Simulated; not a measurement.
## Single-point calculation of WSe2

System: WSe2 (6 atoms in the cell).
Method: DFT PBE, scalar-relativistic, plane waves, PAW, no spin polarisation.

The structure derives from a Materials Project entry. It belongs to a series of runs on one base structure; here: structure listed in a database for this formula (P6_3/mmc, No. 194). Figures and captions count atoms from 1; the log counts them from 0 in places.

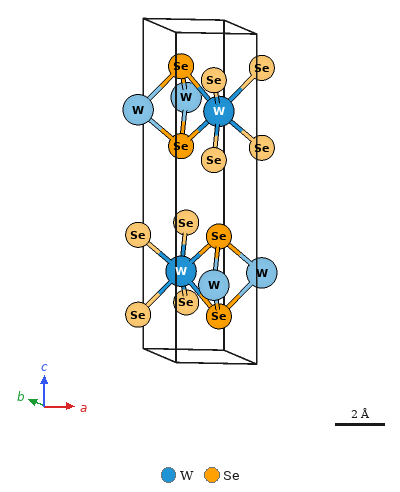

Figure 1. The structure as given in the input (ball-and-stick view of the cell of the calculation, seen slightly off an axis; neighbours outside the cell are drawn fainter). Near neighbours in the crystal (not all of them lie inside the picture): W has 6 Se at 2.54 Å; Se has 3 W at 2.54 Å.

## Key numbers

```tsv
quantity	value
outcome	converged
space group (tolerance 0.01 Å)	P6₃/mmc (194)
electrons treated	92
free energy	−42649.2969 eV
Fermi energy	12.151 eV
gap on the k-point mesh	1.23 eV
pressure	1.61 GPa
largest force (length of the vector)	0.260 eV/Å
hardware	1 thread of Intel Xeon (Granite Rapids), 176 GiB of memory available, shared host
wall time	3.4 s
peak memory	0.44 GiB
```

## Notes

Spin–orbit coupling is left out, which matters for W.

## The input
```yaml
crystal:
  lattice:
    - [3.3199329218, 0.0, 0.0]
    - [-1.6599664609, 2.8751462491, 0.0]
    - [0.0, 0.0, 13.7371873]
  atoms:
    - { symbol: W, position: [0.66666667, 0.33333333, 0.75] }
    - { symbol: W, position: [0.33333333, 0.66666667, 0.25] }
    - { symbol: Se, position: [0.33333333, 0.66666667, 0.87100079] }
    - { symbol: Se, position: [0.66666667, 0.33333333, 0.37100079] }
    - { symbol: Se, position: [0.33333333, 0.66666667, 0.62899921] }
    - { symbol: Se, position: [0.66666667, 0.33333333, 0.12899921] }
basis:
  ecutwfc: 420
kpoints:
  mp_grid: { grid: [6, 6, 2] }
hamiltonian:
  xc: pbe
scf:
  occupations: { method: gaussian, width: 0.1 }
  lower_state_search: "off"
output:
  forces: true
  stress: true
  eigenvalues: true
```

Launch command:
```bash
dft run input.yaml --threads 1 --pin off --max-ram 2560MiB --backend cpu --events-out ev --progress --plain --runs-dir out
```

## What the program printed
```
Engine: dft, x86_64-unknown-linux-gnu
Pseudopotentials: kind: paw
Pseudopotential: W, paw, valence charge 14, recommended cutoff 420 eV (normal), W.paw
Pseudopotential: Se, paw, valence charge 16, recommended cutoff 420 eV (normal), Se.paw
Functional definition: PBE
  parameter kappa = 0.804
  parameter beta = 0.06672455060314922
  exchange = pbe_x(kappa = kappa, mu = beta*pi^2/3)
  correlation = pbe_c(beta = beta)
Crystal: 6 atoms, lattice volume = 131.125 Å³
Basis set: ecut = 420 eV, 2589 PW (Γ), exchange–correlation on 48×48×192 points (8 copies of the dense FFT grid, shifted against one another)
Bands: 56, of which v1, the nominal top of the filled ones, is band 46 counted from 1 (45 counted from 0)
Symmetry: 24 space group operations
Space group: P63/mmc (ITA 194), of the structure as read, at distance tolerance 5.1e-5 Å
k-points: 14 of 72
Non-local potential: W, projectors of the file, l = 0: 3, l = 1: 2, l = 2: 2, l = 3: 1
Non-local potential: Se, projectors of the file, l = 0: 2, l = 1: 2, l = 2: 3, l = 3: 1
PAW form: soft (Blöchl's): semilocal exchange-correlation on the pseudo side does not see the compensation charge
PAW one-centre angular grid: W, 590 points (default); XC on 64 Gauss nodes
PAW one-centre angular grid: Se, 590 points (default); XC on 64 Gauss nodes
Initial density: superposition of atomic densities (neutral atoms: chi_scale 0, normalization atom), corrected by the library's trained network
Initial wavefunctions: pseudopotential atomic-orbital guess
Functional: x = pbe(κ = 0.804, μ = 0.2195149727645171), c = pbe(β = 0.06672455060314922)
SCF iter   1: F=—  HF=-42649.284637 eV  |F-HF|=—  |Δ(HF+E_count)|=         —  Δρ=4.33e-3  dr2=1.15e-2  ethr=1.77e-3  ⟨swp⟩=6.1  Hψ=2827  notcnv=0
preconditioner: auto → Resta (q_TF=auto, 2.572 Å⁻¹)  ε∞=5.8  [insulator: Δε(μ)=1.216 eV  Ē_g=8.871 eV  σ=0.100 eV  W_gap=1.00  n_scr=40 (ndim 8)  ℏωp=19.5 eV  f_vac=0.124  D(μ)=0.00/eV (n_scr^D=0)  ε∞_Penn≈5.8]
SCF iter   2: F=—  HF=-42649.292571 eV  |F-HF|=—  |Δ(HF+E_count)|=   7.93e-3  Δρ=2.45e-3  dr2=2.44e-3  ethr=1.25e-5  ⟨swp⟩=2.0  Hψ=1137  notcnv=0
SCF iter   3: F=—  HF=-42649.296650 eV  |F-HF|=—  |Δ(HF+E_count)|=   4.08e-3  Δρ=7.19e-4  dr2=9.03e-4  ethr=2.65e-6  ⟨swp⟩=2.0  Hψ=1032  notcnv=0
automatic band count: iteration 3 solves 54 bands in place of 56: the levels show a gap, and the empty bands left out lie too high to hold charge; the band table lists the bands solved (type scf.n_extra_bands for more)
SCF iter   4: F=—  HF=-42649.296868 eV  |F-HF|=—  |Δ(HF+E_count)|=   2.17e-4  Δρ=1.24e-4  dr2=2.69e-5  ethr=9.82e-7  ⟨swp⟩=2.0  Hψ=938  notcnv=0
SCF iter   5: F=—  HF=-42649.296883 eV  |F-HF|=—  |Δ(HF+E_count)|=   1.55e-5  Δρ=4.84e-5  dr2=7.18e-6  ethr=2.92e-8  ⟨swp⟩=2.0  Hψ=1362  notcnv=0
SCF iter   6: F=—  HF=-42649.296886 eV  |F-HF|=—  |Δ(HF+E_count)|=   2.81e-6  Δρ=2.05e-5  dr2=1.40e-6  ethr=7.80e-9  ⟨swp⟩=2.0  Hψ=1357  notcnv=0
SCF iter   7: F=-42649.296887 eV  HF=-42649.296886 eV  |F-HF|=7.82e-8  |Δ(HF+E_count)|=   5.17e-7  Δρ=6.49e-6  dr2=6.73e-8  ethr=1.09e-10  ⟨swp⟩=5.1  Hψ=3120  notcnv=0
SCF 1 converged in 7 iterations: F = -42649.296887 eV  dr2 = 6.73e-8
  greatest PAW one-centre occupation: 1.000 electrons in one spin orbital (limit 2), on the Se atom at site 4 (counted from 0), in its partial waves of l = 2
SCF converged after 7 iterations
Free energy (F): -42649.296887 eV
Harris-Foulkes:  -42649.296886 eV  (|F-HF|=7.82e-8)
Internal energy: -42649.296887 eV  (E = F + TS)
E sigma→0 (E₀):  -42649.296887 eV
Fermi energy:    12.150937 eV
--- Per-component energies (eV) ---
  E_band       = -1800.521282
  E_kinetic    = 1377.227556
  E_local      = -12727.063629  (includes V_loc(G=0)·N_el)
  E_nonlocal   = -2379.698802
  E_hartree    = 6088.679943
  E_xc         = -952.140777
  E_vxc        = -872.303771  (∫ρ·V_xc dr)
  E_paw        = -24771.171804  (= ΣΔE_a)
  E_vpaw       = 623.971068  (= ΣTr[D̂ρ^β])
  E_aug_tail   = -0.002493  (compensation charges beyond the density's cutoff)
  E_ewald      = -9285.126880
  E_smearing   = -0.000000  (= −TS)
  E_closure    = -0.000000  (closes the sum)
  Σ components = -42649.296887   (vs F -42649.296887, Δ=0.00e0)
--- Forces (eV/Å), atoms counted from 1 ---
  atom   1  W     -0.00000000     0.00000000     0.00000000
  atom   2  W      0.00000000    -0.00000000     0.00000000
  atom   3  Se     0.00000000    -0.00000000     0.25958421
  atom   4  Se     0.00000000     0.00000000     0.25958421
  atom   5  Se     0.00000000    -0.00000000    -0.25958421
  atom   6  Se     0.00000000     0.00000000    -0.25958421
  max |Σ_I F_I| component: 2.78e-17 eV/Å
--- Stress (GPa, compression-positive) ---
        1.018324       0.000000      -0.000000
        0.000000       1.018324       0.000000
       -0.000000       0.000000       2.804667
  P = ⅓ Tr σ = 1.6138 GPa (16.138 kbar)
--- Band table (eV; the first three rows and the last of 14) ---
  k-point 0: bands = ["-62.6227", "-62.6227", "-36.1726", "-36.1726", "-36.1726", "-36.1726", "-36.1720", "-36.1720", "-36.1720", "-36.1720", "-36.1403", "-36.1403", "-36.1402", "-36.1402", "-36.1391", "-36.1391", "-36.1390", "-36.1390", "-36.1270", "-36.1269", "-36.1247", "-36.1246", "-26.8942", "-26.8941", "-26.7872", "-26.7872", "-26.7872", "-26.7872", "-3.4490", "-3.3400", "-2.2106", "-2.0200", "4.8726", "5.5141", "8.4747", "8.9352", "8.9352", "8.9422", "8.9422", "10.0523", "10.0523", "10.0745", "10.0745", "10.1882", "10.7342", "11.5454", "14.2527", "14.2527", "14.2745", "14.2745", "14.4133", "14.4133", "14.5057", "14.5057"]
  k-point 1: bands = ["-62.6227", "-62.6227", "-36.1726", "-36.1726", "-36.1726", "-36.1726", "-36.1720", "-36.1720", "-36.1720", "-36.1720", "-36.1403", "-36.1403", "-36.1403", "-36.1403", "-36.1390", "-36.1390", "-36.1390", "-36.1390", "-36.1269", "-36.1269", "-36.1246", "-36.1246", "-26.8941", "-26.8941", "-26.7872", "-26.7872", "-26.7872", "-26.7872", "-3.3981", "-3.3981", "-2.1124", "-2.1124", "5.1581", "5.1581", "8.9387", "8.9387", "8.9387", "8.9387", "9.1826", "9.1826", "10.0634", "10.0634", "10.0634", "10.0634", "11.3208", "11.3208", "14.2600", "14.2600", "14.2600", "14.2600", "14.4630", "14.4630", "14.4630", "14.4630"]
  k-point 2: bands = ["-62.6204", "-62.6204", "-36.1724", "-36.1724", "-36.1722", "-36.1722", "-36.1716", "-36.1716", "-36.1711", "-36.1711", "-36.1405", "-36.1404", "-36.1404", "-36.1404", "-36.1397", "-36.1396", "-36.1392", "-36.1391", "-36.1265", "-36.1264", "-36.1242", "-36.1241", "-26.8830", "-26.8830", "-26.8410", "-26.8410", "-26.7997", "-26.7997", "-3.0573", "-2.9506", "-2.0093", "-1.8389", "5.3670", "5.9993", "7.8764", "7.9047", "8.0067", "8.7272", "9.2997", "9.3189", "9.4715", "9.5025", "9.8282", "10.4461", "10.6850", "11.0089", "13.2978", "13.7833", "13.8948", "13.9632", "14.0836", "14.0860", "14.8082", "14.9019"]
  k-point 13: bands = ["-62.6126", "-62.6126", "-36.1710", "-36.1710", "-36.1699", "-36.1699", "-36.1697", "-36.1697", "-36.1696", "-36.1696", "-36.1420", "-36.1420", "-36.1411", "-36.1411", "-36.1401", "-36.1401", "-36.1401", "-36.1401", "-36.1250", "-36.1250", "-36.1224", "-36.1224", "-26.9477", "-26.9477", "-26.9222", "-26.9222", "-26.8439", "-26.8439", "-1.1982", "-1.1982", "-1.0521", "-1.0521", "6.0027", "6.0027", "6.1129", "6.1129", "7.0133", "7.0133", "7.5133", "7.5133", "8.1640", "8.1640", "9.0294", "9.0294", "11.3384", "11.3384", "12.8666", "12.8666", "14.2005", "14.2005", "14.8241", "14.8241", "16.0592", "16.0592"]
```

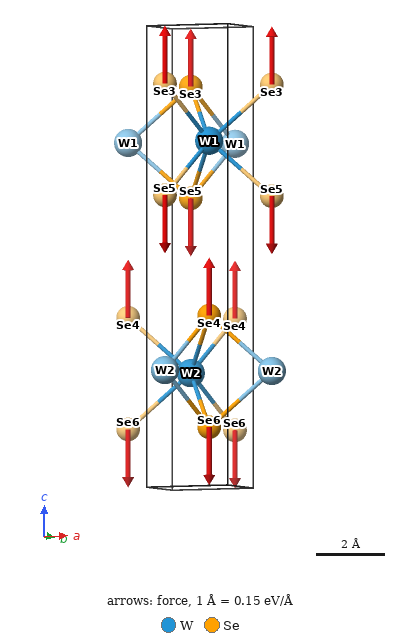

Figure 2. Forces on the atoms as red arrows (ball-and-stick view of the cell of the calculation, seen at an oblique angle; neighbours outside the cell are drawn fainter; atoms are numbered from 1 in the order of the input). The largest act on all 4 Se atoms (0.26 eV/Å). The geometry is not a stationary point of this energy.

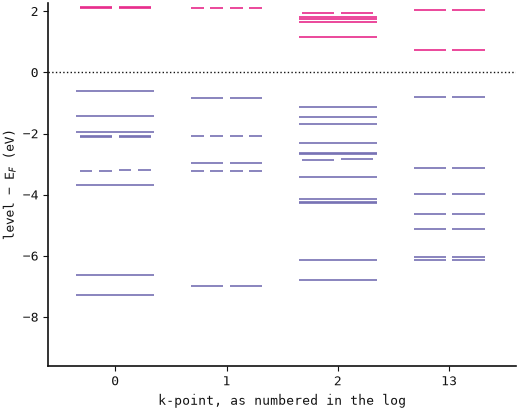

Figure 3. Kohn–Sham levels near the Fermi level (dotted) at the few k-points that the log prints; levels within 0.02 eV of each other stand side by side. Among these points the highest filled and lowest empty levels are 1.32 eV apart; the gap on the full mesh, 1.23 eV, has an edge at a point that isn't printed.
